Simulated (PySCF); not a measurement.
# C₃H₄ (triplet): electronic structure in real space, part 3 of 3

For C₃H₄ (triplet), the scripts below see where an electron leaves and enters, measure its response to a uniform field and analyse its density (charges, bond critical points, surface potential).

PySCF 2.14.0; Gaussian basis, gas phase. The steps go on from the part before.

## Step 5: Density, bond paths and surface potential (PBE0/def2-svpd)

File input.py:

```python
import numpy as np
from pyscf import gto, scf, dft
from pyscf.scf import atom_ks, atom_hf
from scipy.linalg import block_diag

def solve(mol, dm0=None, hcore=None):
    mf = (dft.UKS if mol.spin else dft.RKS)(mol, xc='pbe0')
    mf.grids.level = 3
    mf = mf.density_fit(auxbasis='def2-universal-jkfit')
    mf.conv_tol, mf.max_cycle = 1e-8, 80
    if hcore is not None:
        mf.get_hcore = lambda *args: hcore
    mf.kernel(dm0)
    if not mf.converged:
        mf = mf.newton().run(mf.mo_coeff, mf.mo_occ, max_cycle=30)
    assert mf.converged, 'SCF not converged'
    return mf

mol = gto.M(atom='''
C      1.29792    -0.11249     0.00000
C      0.07832     0.44474     0.00000
C     -1.12815    -0.23536     0.00000
H      1.70390    -1.09794     0.00000
H      0.02601     1.53046     0.00000
H     -2.06168     0.29610     0.00000
H     -1.15680    -1.30991     0.00000
''', basis='def2-svpd', charge=0, spin=2, verbose=4)
mf = solve(mol)
mf.analyze()
# spherically averaged free atoms, for the promolecule
atm = atom_ks.get_atm_nrks(mol, xc='pbe0')
pro = block_diag(*[(atm[a[0]][2] * atm[a[0]][3]) @ atm[a[0]][2].T for a in mol._atom])
np.savez('result.npz', e=mf.e_tot, c=mf.mo_coeff, occ=mf.mo_occ, eps=mf.mo_energy, pro=pro, dip=mf.dip_moment(verbose=0), s2=mf.spin_square()[0])
```

On the command line:

```sh
$ OMP_NUM_THREADS=1 python input.py
```

The program printed:

```text
[ENV] PYSCF_TMPDIR <dir>
[ENV] PYSCF_MAX_MEMORY 1375
[INPUT] verbose = 4
[INPUT] num. atoms = 7
[INPUT] num. electrons = 22
[INPUT] charge = 0
[INPUT] spin (= nelec alpha-beta = 2S) = 2
[INPUT] symmetry False subgroup None
[INPUT] Mole.unit = angstrom
[INPUT] Symbol           X                Y                Z      unit          X                Y                Z       unit  Magmom
[INPUT]  1 C      1.297920000000  -0.112490000000   0.000000000000 AA    2.452713331595  -0.212575291752   0.000000000000 Bohr   0.0
[INPUT]  2 C      0.078320000000   0.444740000000   0.000000000000 AA    0.148003350076   0.840436796639   0.000000000000 Bohr   0.0
[INPUT]  3 C     -1.128150000000  -0.235360000000   0.000000000000 AA   -2.131894527428  -0.444765940678   0.000000000000 Bohr   0.0
[INPUT]  4 H      1.703900000000  -1.097940000000   0.000000000000 AA    3.219904343646  -2.074805901205   0.000000000000 Bohr   0.0
[INPUT]  5 H      0.026010000000   1.530460000000   0.000000000000 AA    0.049151776500   2.892150244602   0.000000000000 Bohr   0.0
[INPUT]  6 H     -2.061680000000   0.296100000000   0.000000000000 AA   -3.896010556493   0.559547905484   0.000000000000 Bohr   0.0
[INPUT]  7 H     -1.156800000000  -1.309910000000   0.000000000000 AA   -2.186035180897  -2.475371147829   0.000000000000 Bohr   0.0

nuclear repulsion = 59.3606412317615
number of shells = 40
number of NR pGTOs = 130
number of NR cGTOs = 92
basis = def2-svpd
ecp = {}

******** <class 'pyscf.df.df_jk.DFUKS'> ********
method = DFUKS
initial guess = minao
damping factor = 0
level_shift factor = 0
DIIS = <class 'pyscf.scf.diis.CDIIS'>
diis_start_cycle = 1
diis_space = 8
diis_damp = 0
SCF conv_tol = 1e-08
SCF conv_tol_grad = None
SCF max_cycles = 80
direct_scf = False
number electrons alpha = 12  beta = 10
XC library pyscf.dft.libxc version 7.0.0
    S. Lehtola, C. Steigemann, M. J.T. Oliveira, and M. A.L. Marques.,  SoftwareX 7, 1–5 (2018)
XC functionals = pbe0
    C. Adamo and V. Barone.,  J. Chem. Phys. 110, 6158 (1999)
    M. Ernzerhof and G. E. Scuseria.,  J. Chem. Phys. 110, 5029 (1999)
radial grids:
    Treutler-Ahlrichs [JCP 102, 346 (1995); DOI:10.1063/1.469408] (M4) radial grids

becke partition: Becke, JCP 88, 2547 (1988); DOI:10.1063/1.454033
pruning grids: <function nwchem_prune at 0x790900581ee0>
grids dens level: 3
symmetrized grids: False
atomic radii adjust function: <function treutler_atomic_radii_adjust at 0x7909005823e0>
small_rho_cutoff = 0
Set gradient conv threshold to 0.0001
tot grids = 81592
******** <class 'pyscf.df.df.DF'> ********
auxbasis = def2-universal-jkfit
init E= -116.523547183841
[... the frontier-level lines of each cycle are left out ...]


cycle= 1 E= -116.324667864406  delta_E= 0.199  |g|= 0.165  |ddm|= 2.65
cycle= 2 E= -116.329423430286  delta_E= -0.00476  |g|= 0.176  |ddm|= 0.792
cycle= 3 E= -116.346692930263  delta_E= -0.0173  |g|= 0.0436  |ddm|= 0.267
cycle= 4 E= -116.348041713107  delta_E= -0.00135  |g|= 0.0249  |ddm|= 0.153
cycle= 5 E= -116.348607744137  delta_E= -0.000566  |g|= 0.00706  |ddm|= 0.0537
cycle= 6 E= -116.348663764516  delta_E= -5.6e-05  |g|= 0.00462  |ddm|= 0.0178
cycle= 7 E= -116.348684450855  delta_E= -2.07e-05  |g|= 0.000698  |ddm|= 0.0108
cycle= 8 E= -116.348685150275  delta_E= -6.99e-07  |g|= 0.000198  |ddm|= 0.00268
cycle= 9 E= -116.348685202607  delta_E= -5.23e-08  |g|= 4.73e-05  |ddm|= 0.00108
cycle= 10 E= -116.348685205613  delta_E= -3.01e-09  |g|= 1.79e-05  |ddm|= 0.000205
Extra cycle  E= -116.34868520591  delta_E= -2.96e-10  |g|= 9.64e-06  |ddm|= 7.1e-05
converged SCF energy = -116.34868520591  <S^2> = 2.050628  2S+1 = 3.0335643
**** SCF Summaries ****
Total Energy =                        -116.348685205909675
Nuclear Repulsion Energy =              59.360641231761470
One-electron Energy =                 -272.450616737006044
Two-electron Energy =                   96.741290299334906
Two-electron Coulomb Energy =          114.270286666346863
DFT Exchange-Correlation Energy =      -17.528996367011956
**** MO energy ****
                             alpha | beta                alpha | beta
MO #1   energy= -10.2675801282874  | -10.2523428839605  occ= 1 | 1
MO #2   energy= -10.2488199744357  | -10.2408397189771  occ= 1 | 1
MO #3   energy= -10.2474315768043  | -10.2366715680259  occ= 1 | 1
MO #4   energy= -0.827981034872853 | -0.805969859084477 occ= 1 | 1
MO #5   energy= -0.702241870523547 | -0.654879330001914 occ= 1 | 1
MO #6   energy= -0.580376467191439 | -0.559774443933446 occ= 1 | 1
MO #7   energy= -0.488092617921523 | -0.472408369079356 occ= 1 | 1
MO #8   energy= -0.470993074547773 | -0.452803119283598 occ= 1 | 1
MO #9   energy= -0.394844565977595 | -0.385189028644986 occ= 1 | 1
MO #10  energy= -0.355481237755506 | -0.316121593709955 occ= 1 | 1
MO #11  energy= -0.270723817144561 | -0.0677440646328651 occ= 1 | 0
MO #12  energy= -0.226670143052408 | -0.0615367755916147 occ= 1 | 0
MO #13  energy= 0.0329230705512491 | 0.0478692744762865 occ= 0 | 0
MO #14  energy= 0.0407803510864526 | 0.0614470908935201 occ= 0 | 0
MO #15  energy= 0.062288839667636  | 0.0683272467909584 occ= 0 | 0
MO #16  energy= 0.0680833024016319 | 0.0789269455196413 occ= 0 | 0
MO #17  energy= 0.124128723006045  | 0.130609193741681  occ= 0 | 0
MO #18  energy= 0.139301948524995  | 0.151086090191916  occ= 0 | 0
MO #19  energy= 0.155189526867515  | 0.166670263789646  occ= 0 | 0
MO #20  energy= 0.168921500830522  | 0.178245044087583  occ= 0 | 0
MO #21  energy= 0.174171590264061  | 0.185464868013752  occ= 0 | 0
MO #22  energy= 0.189345602006021  | 0.199830791102973  occ= 0 | 0
MO #23  energy= 0.195264630204793  | 0.218781643440618  occ= 0 | 0
MO #24  energy= 0.221888957846784  | 0.245902896674356  occ= 0 | 0
MO #25  energy= 0.236424921255888  | 0.246108112746973  occ= 0 | 0
MO #26  energy= 0.258821392787583  | 0.272540282667908  occ= 0 | 0
MO #27  energy= 0.259662105805872  | 0.282220472951116  occ= 0 | 0
MO #28  energy= 0.298720093857109  | 0.309581273929534  occ= 0 | 0
MO #29  energy= 0.308631862582847  | 0.323177529328925  occ= 0 | 0
MO #30  energy= 0.32030502026434   | 0.335398477534952  occ= 0 | 0
MO #31  energy= 0.338243932140233  | 0.346514145540808  occ= 0 | 0
MO #32  energy= 0.349572200409565  | 0.356438590971548  occ= 0 | 0
MO #33  energy= 0.354231340276145  | 0.373216001745126  occ= 0 | 0
MO #34  energy= 0.389612051314286  | 0.397846601199212  occ= 0 | 0
MO #35  energy= 0.391201690961013  | 0.401454469718388  occ= 0 | 0
...
pop of  0 C 4dyz      0.00005 | 0.00004
pop of  0 C 4dz^2     0.00015 | 0.00014
pop of  0 C 4dxz      0.00044 | 0.00001
pop of  0 C 4dx2-y2    0.00040 | 0.00048
pop of  1 C 1s        0.99994 | 0.99994
pop of  1 C 2s        0.46059 | 0.48406
pop of  1 C 3s        0.00287 | 0.00239
pop of  1 C 4s        0.00046 | 0.00031
pop of  1 C 2px       0.50633 | 0.53692
pop of  1 C 2py       0.53895 | 0.55987
pop of  1 C 2pz       0.39727 | 0.60417
pop of  1 C 3px       0.00390 | 0.00284
pop of  1 C 3py       0.00264 | 0.00234
pop of  1 C 3pz       0.00002 | 0.00032
pop of  1 C 3dxy      0.00099 | 0.00056
pop of  1 C 3dyz      0.00018 | 0.00019
pop of  1 C 3dz^2     0.00093 | 0.00068
pop of  1 C 3dxz      0.00278 | 0.00000
pop of  1 C 3dx2-y2    0.00088 | 0.00033
pop of  1 C 4dxy      0.00020 | 0.00026
pop of  1 C 4dyz      0.00002 | 0.00001
pop of  1 C 4dz^2     0.00010 | 0.00010
pop of  1 C 4dxz      0.00050 | 0.00001
pop of  1 C 4dx2-y2    0.00050 | 0.00048
pop of  2 C 1s        0.99994 | 0.99994
pop of  2 C 2s        0.53300 | 0.48859
pop of  2 C 3s        0.00210 | 0.00242
pop of  2 C 4s        0.00029 | 0.00018
pop of  2 C 2px       0.55047 | 0.51783
pop of  2 C 2py       0.56156 | 0.54269
pop of  2 C 2pz       0.80632 | 0.19749
pop of  2 C 3px       0.00291 | 0.00291
pop of  2 C 3py       0.00277 | 0.00297
pop of  2 C 3pz       0.00298 | 0.00001
pop of  2 C 3dxy      0.00055 | 0.00039
pop of  2 C 3dyz      0.00006 | 0.00004
pop of  2 C 3dz^2     0.00032 | 0.00105
pop of  2 C 3dxz      0.00021 | 0.00033
pop of  2 C 3dx2-y2    0.00032 | 0.00030
pop of  2 C 4dxy      0.00051 | 0.00055
pop of  2 C 4dyz      0.00002 | 0.00001
pop of  2 C 4dz^2     0.00020 | 0.00020
pop of  2 C 4dxz      0.00044 | 0.00000
pop of  2 C 4dx2-y2    0.00088 | 0.00083
pop of  3 H 1s        0.41807 | 0.43957
pop of  3 H 2s        0.00473 | 0.00416
pop of  3 H 2px       0.00114 | 0.00025
pop of  3 H 2py       0.00095 | 0.00091
pop of  3 H 2pz       0.00108 | 0.00011
pop of  3 H 3px       0.00044 | 0.00033
pop of  3 H 3py       0.00072 | 0.00008
pop of  3 H 3pz       0.00023 | 0.00003
pop of  4 H 1s        0.45322 | 0.41389
pop of  4 H 2s        0.00426 | 0.00403
pop of  4 H 2px       0.00075 | 0.00031
pop of  4 H 2py       0.00063 | 0.00062
pop of  4 H 2pz       0.00009 | 0.00040
pop of  4 H 3px       0.00096 | 0.00060
pop of  4 H 3py       0.00018 | 0.00009
pop of  4 H 3pz       0.00000 | 0.00006
pop of  5 H 1s        0.42942 | 0.44340
pop of  5 H 2s        0.00364 | 0.00370
pop of  5 H 2px       0.00065 | 0.00067
pop of  5 H 2py       0.00027 | 0.00025
pop of  5 H 2pz       0.00149 | 0.00011
pop of  5 H 3px       0.00022 | 0.00022
pop of  5 H 3py       0.00044 | 0.00043
pop of  5 H 3pz       0.00051 | 0.00003
pop of  6 H 1s        0.42826 | 0.44923
pop of  6 H 2s        0.00365 | 0.00366
pop of  6 H 2px       0.00025 | 0.00020
pop of  6 H 2py       0.00069 | 0.00068
pop of  6 H 2pz       0.00107 | 0.00016
pop of  6 H 3px       0.00056 | 0.00052
pop of  6 H 3py       0.00013 | 0.00010
pop of  6 H 3pz       0.00029 | 0.00006
In total            12.00000 | 10.00000
 ** Mulliken atomic charges   ( Nelec_alpha | Nelec_beta ) **
charge of  0C =     -0.13171  (     3.85512      2.27658 )
charge of  1C =     -0.11583  (     2.92005      3.19578 )
charge of  2C =     -0.22458  (     3.46584      2.75874 )
charge of  3H =      0.12719  (     0.42736      0.44545 )
charge of  4H =      0.11988  (     0.46010      0.42002 )
charge of  5H =      0.11455  (     0.43664      0.44881 )
charge of  6H =      0.11049  (     0.43489      0.45462 )
Dipole moment(X, Y, Z, Debye): -0.50472, -0.35457, -0.00000
Spherically averaged atomic KS for {'C', 'H'}

******** <class 'pyscf.scf.atom_ks.AtomSphAverageRKS'> ********
method = AtomSphAverageRKS
initial guess = vsap
damping factor = 0
level_shift factor = 0
diis_start_cycle = 1
diis_space = 12
SCF conv_tol = 1e-09
SCF conv_tol_grad = None
SCF max_cycles = 50
direct_scf = True
direct_scf_tol = 1e-13
XC library pyscf.dft.libxc version 7.0.0
    S. Lehtola, C. Steigemann, M. J.T. Oliveira, and M. A.L. Marques.,  SoftwareX 7, 1–5 (2018)
XC functionals = pbe0
    C. Adamo and V. Barone.,  J. Chem. Phys. 110, 6158 (1999)
    M. Ernzerhof and G. E. Scuseria.,  J. Chem. Phys. 110, 5029 (1999)
radial grids:
    Treutler-Ahlrichs [JCP 102, 346 (1995); DOI:10.1063/1.469408] (M4) radial grids

becke partition: Becke, JCP 88, 2547 (1988); DOI:10.1063/1.454033
pruning grids: <function nwchem_prune at 0x790900581ee0>
grids dens level: 3
symmetrized grids: False
atomic radii adjust function: <function treutler_atomic_radii_adjust at 0x7909005823e0>
User specified grid scheme (100, 434)
small_rho_cutoff = 0
Set gradient conv threshold to 3.16228e-05
tot grids = 24752
init E= 21.7528065063891
cycle= 1 E= 21.7337057396882  delta_E= -0.0191  |g|=    0  |ddm|= 0.51
cycle= 2 E= 21.7295230599946  delta_E= -0.00418  |g|=    0  |ddm|= 0.257
cycle= 3 E= 21.7281656834316  delta_E= -0.00136  |g|=    0  |ddm|= 0.124
cycle= 4 E= 21.7279333026988  delta_E= -0.000232  |g|=    0  |ddm|= 0.0592
cycle= 5 E= 21.7278582681309  delta_E= -7.5e-05  |g|=    0  |ddm|= 0.0294
cycle= 6 E= 21.7278456019737  delta_E= -1.27e-05  |g|=    0  |ddm|= 0.0138
cycle= 7 E= 21.727841530834  delta_E= -4.07e-06  |g|=    0  |ddm|= 0.00687
cycle= 8 E= 21.7278408406138  delta_E= -6.9e-07  |g|=    0  |ddm|= 0.00321
cycle= 9 E= 21.7278406190104  delta_E= -2.22e-07  |g|=    0  |ddm|= 0.0016
cycle= 10 E= 21.7278405813983  delta_E= -3.76e-08  |g|=    0  |ddm|= 0.000749
cycle= 11 E= 21.7278405693256  delta_E= -1.21e-08  |g|=    0  |ddm|= 0.000374
cycle= 12 E= 21.727840567276  delta_E= -2.05e-09  |g|=    0  |ddm|= 0.000175
cycle= 13 E= 21.7278405664806  delta_E= -7.95e-10  |g|=    0  |ddm|= 5.16e-05
Extra cycle  E= 21.7278405664674  delta_E= -1.32e-11  |g|=    0  |ddm|= 1.4e-05
Atomic HF for atom  C  converged. SCF energy = 21.7278405664674

******** <class 'pyscf.scf.atom_ks.AtomSphAverageRKS'> ********
method = AtomSphAverageRKS
initial guess = vsap
damping factor = 0
level_shift factor = 0
diis_start_cycle = 1
diis_space = 12
SCF conv_tol = 1e-09
SCF conv_tol_grad = None
SCF max_cycles = 50
direct_scf = True
direct_scf_tol = 1e-13
XC library pyscf.dft.libxc version 7.0.0
    S. Lehtola, C. Steigemann, M. J.T. Oliveira, and M. A.L. Marques.,  SoftwareX 7, 1–5 (2018)
XC functionals = pbe0
    C. Adamo and V. Barone.,  J. Chem. Phys. 110, 6158 (1999)
    M. Ernzerhof and G. E. Scuseria.,  J. Chem. Phys. 110, 5029 (1999)
radial grids:
    Treutler-Ahlrichs [JCP 102, 346 (1995); DOI:10.1063/1.469408] (M4) radial grids

becke partition: Becke, JCP 88, 2547 (1988); DOI:10.1063/1.454033
pruning grids: <function nwchem_prune at 0x790900581ee0>
grids dens level: 3
symmetrized grids: False
atomic radii adjust function: <function treutler_atomic_radii_adjust at 0x7909005823e0>
User specified grid scheme (100, 434)
small_rho_cutoff = 0
Set gradient conv threshold to 3.16228e-05
tot grids = 26240
init E= 58.9339184055622
cycle= 1 E= 58.9265283970031  delta_E= -0.00739  |g|=    0  |ddm|= 0.207
cycle= 2 E= 58.9265139618452  delta_E= -1.44e-05  |g|=    0  |ddm|= 0.00912
cycle= 3 E= 58.9265139064229  delta_E= -5.54e-08  |g|=    0  |ddm|= 0.000565
cycle= 4 E= 58.9265139062149  delta_E= -2.08e-10  |g|=    0  |ddm|= 3.46e-05
Extra cycle  E= 58.9265139062141  delta_E= -7.82e-13  |g|=    0  |ddm|= 2.12e-06
Atomic HF for atom  H  converged. SCF energy = 58.9265139062141
```

It took 7.6 s on 1 thread of Intel Xeon 6975P-C (Granite Rapids), shared host; peak memory 0.37 GiB.

## Step 6: What the saved matrices give

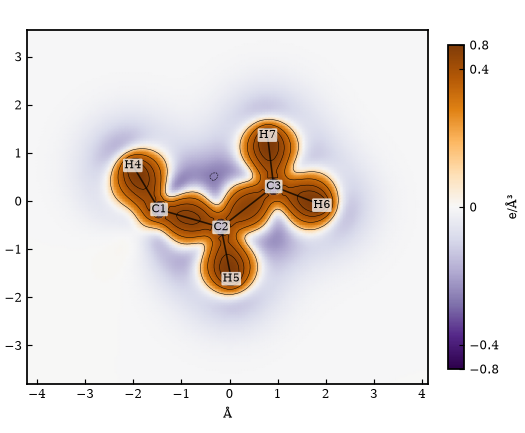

Deformation density (molecule less spherical, spin-averaged free atoms) in the molecular plane; colour scale in e/Å³, logarithmic beyond ±0.1; orange: gain, purple: loss.

How much density has each bond gained at its critical point, relative to the free atoms?

C1–H4: +0.74 e/Å³ at the bond critical point (bond length 1.07 Å). C3–H6: +0.73 e/Å³ at the bond critical point (bond length 1.07 Å). C3–H7: +0.73 e/Å³ at the bond critical point (bond length 1.07 Å). C2–H5: +0.70 e/Å³ at the bond critical point (bond length 1.09 Å). C1–C2: +0.68 e/Å³ at the bond critical point (bond length 1.34 Å). C2–C3: +0.59 e/Å³ at the bond critical point (bond length 1.39 Å). In all, 1.5 electrons are displaced relative to the promolecule.

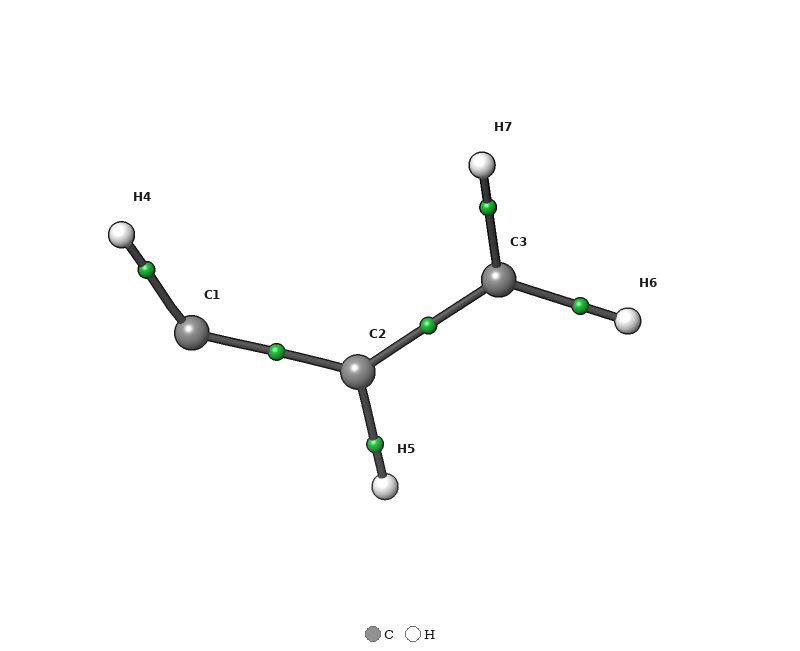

Molecular graph of the electron density (QTAIM): bond paths, bond critical points (green), ring points (magenta, if any); weak paths are dashed.

How many critical points of each kind are there, and does the count close?

7 nuclei, 6 bond, 0 ring and 0 cage critical points: 7 − 6 + 0 − 0 = 1, as the Poincaré–Hopf relation requires.

What does the calculation give at each kind of bond critical point?

| bond | length (Å) | ρ (a.u.) | ∇²ρ (a.u.) | ε | H (a.u.) |
| --- | --- | --- | --- | --- | --- |
| C1–C2 | 1.341 | 0.332 | −0.89 | 0.21 | −0.349 |
| C2–C3 | 1.385 | 0.306 | −0.76 | 0.23 | −0.294 |
| C1–H4 | 1.066 | 0.286 | −1.13 | 0.01 | −0.325 |
| C3–H6 | 1.074 | 0.286 | −1.10 | 0.03 | −0.317 |
| C3–H7 | 1.075 | 0.285 | −1.09 | 0.02 | −0.316 |
| C2–H5 | 1.087 | 0.279 | −1.04 | 0.01 | −0.301 |

What kind of interaction is C1–H4?

Shared-shell (covalent): ρ = 0.286, ∇²ρ = −1.13, H = −0.325 a.u.

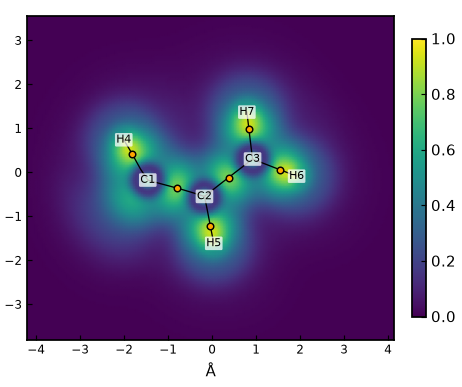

Localised orbital locator (LOL) in the molecular plane, with bond paths and bond critical points (dots).

What values does LOL take at the bond critical points in this plane?

C2–H5: about 0.90; C1–H4: about 0.89; C3–H7: about 0.89; C3–H6: about 0.89; C2–C3: about 0.79; C1–C2: about 0.78. Values above 0.5 mark slow, localised electrons, as in shared pairs; low values at a critical point mark a polar or closed-shell contact whose critical point lies between the shells.

Where along C1–H4 does the critical point lie?

0.69 Å from C1 and 0.38 Å from H4.

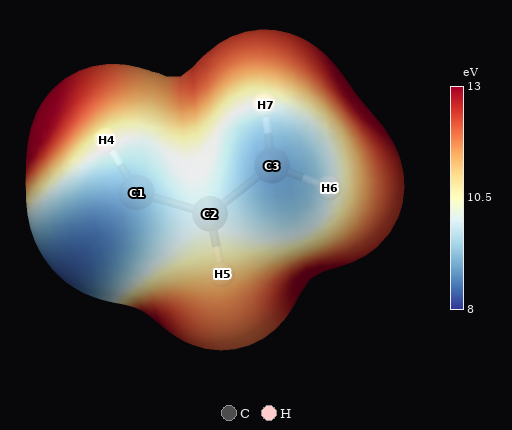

Average local ionisation energy on the surface of electron density 0.001 a.u.

Locate the minima of the map.

The lowest local ionisation energy is 8.3 eV, 2.0 Å from C1. Further minima include 8.7 eV, off the molecular plane, over C3 (2.0 Å), and at symmetry-equivalent points. For comparison, the highest occupied orbital lies at −6.2 eV.

What volume does the surface enclose, and what is the dipole moment?

About 75 Å³; the dipole moment is 0.6 D.

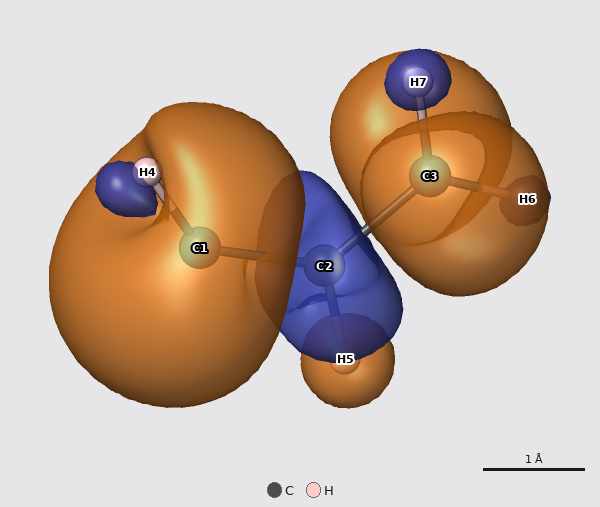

Spin density ρα − ρβ at ±0.02 e/Å³ (orange: excess α, blue: excess β).

Give the atomic spin populations that go with this picture.

Hirshfeld spin populations: C1 +1.27, C3 +0.51, H4 +0.10 and H6 +0.04. ⟨S²⟩ = 2.05, against 2.00 for a pure state. The picture also shows local β spin from spin polarisation near C1, C2 and H4; in the Hirshfeld sums, whose atoms overlap, α spin outweighs it there.

## Step 7: Outcome

This closing draws on all 3 parts.

```
                                          quantity            value
polarisability along the field (B3LYP/aug-cc-pvdz)       55.9 bohr³
                    dipole moment (PBE0/def2-svpd)           0.62 D
                       HOMO, LUMO (PBE0/def2-svpd)  -6.17, -1.84 eV
```

At PBE0/def2-svpd: The highest Hirshfeld charge is on H4 (+0.06 e), the lowest on C3 (−0.08 e). The geometry was not optimised at these levels.
